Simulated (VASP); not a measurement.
# Band structure of Sn

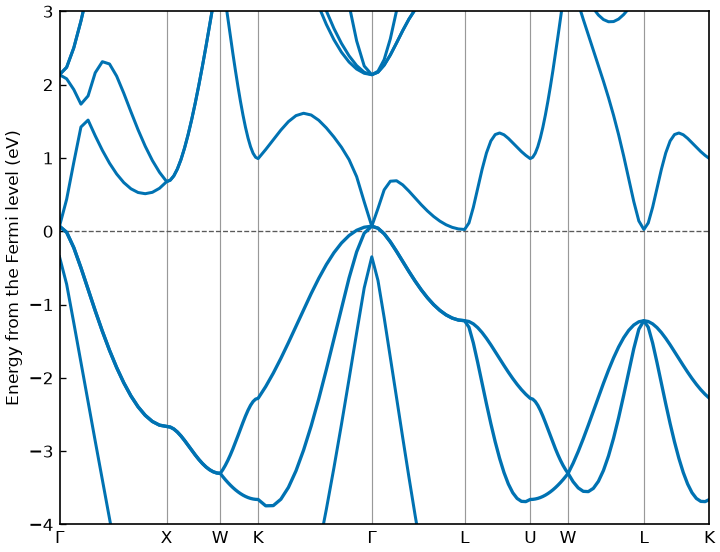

Sn (space group Fd3̄m, No. 227), with a = 6.379 Å. These bands were taken from a PBEsol calculation by VASP (10 × 10 × 10 k-points). Zero is the Fermi level.

There is no gap: two bands pass through the Fermi level on the path. The lowest of them runs from −3.75 eV between K and Γ (about 7 % of the way from K) to 0.07 eV at Γ. Another, higher up, runs from −3.30 eV at W to 0.07 eV at Γ. Spin–orbit coupling is left out; with Sn in the crystal it would split and shift some of these bands, gaps included.

Run time: 67 s on 2 MPI ranks of Intel Xeon Platinum 8259CL at 2.50GHz (Skylake/Cascade Lake), shared host (VASP, SCF and bands, PBEsol, Sn, 2 atoms, k-mesh 10×10×10, cutoff 400 eV).
